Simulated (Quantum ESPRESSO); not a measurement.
# Bands of ZnO along high-symmetry lines

A slab with the composition ZnO, 9.7 Å thick, with a = 3.249 Å and b = 5.206 Å in the plane. The bands below were calculated in Quantum ESPRESSO with the PBE functional (a plane-wave cutoff of 354 eV and 10 × 6 × 1 k-points). Dots are the computed points. Zero is the top of the valence band.

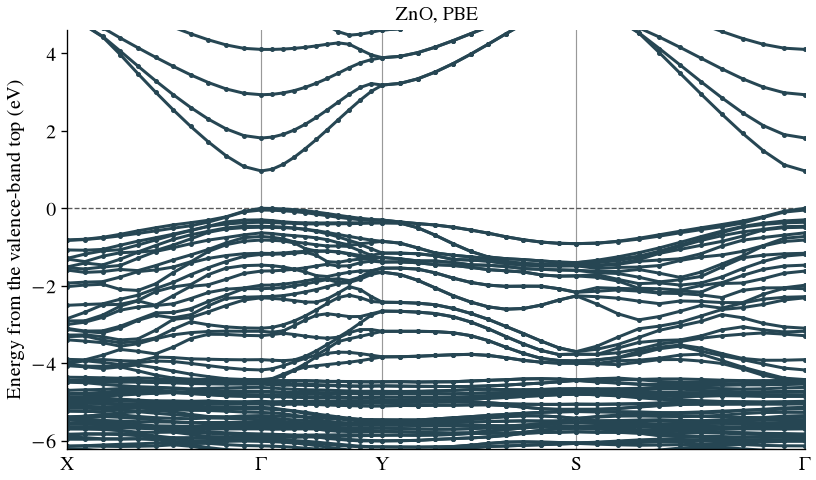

**Where on the path does the valence band peak?** At Γ.

**Where does the lowest empty state lie?** At Γ.

**Is the gap on this path direct, and how large is it?** Direct, 0.96 eV.

PBE as a rule gives too small a gap, so the measured one is probably larger.

Wall times in the study that this comes from, which may hold more runs than are used here (Quantum ESPRESSO's pw.x, PBE, ZnO, 16 atoms, cutoff 353.7 eV), all on 8 MPI ranks of Arm Neoverse V1, shared host:

| run | k-mesh | wall time |
| --- | --- | --- |
| SCF | 10×6×1 | 2.1 min |
| bands at fixed density | – | 84 s |

Each time is that of one step. Some steps read the files of earlier runs, which need not all be listed here.

[This study's Quantum ESPRESSO runs used version 7.5.]
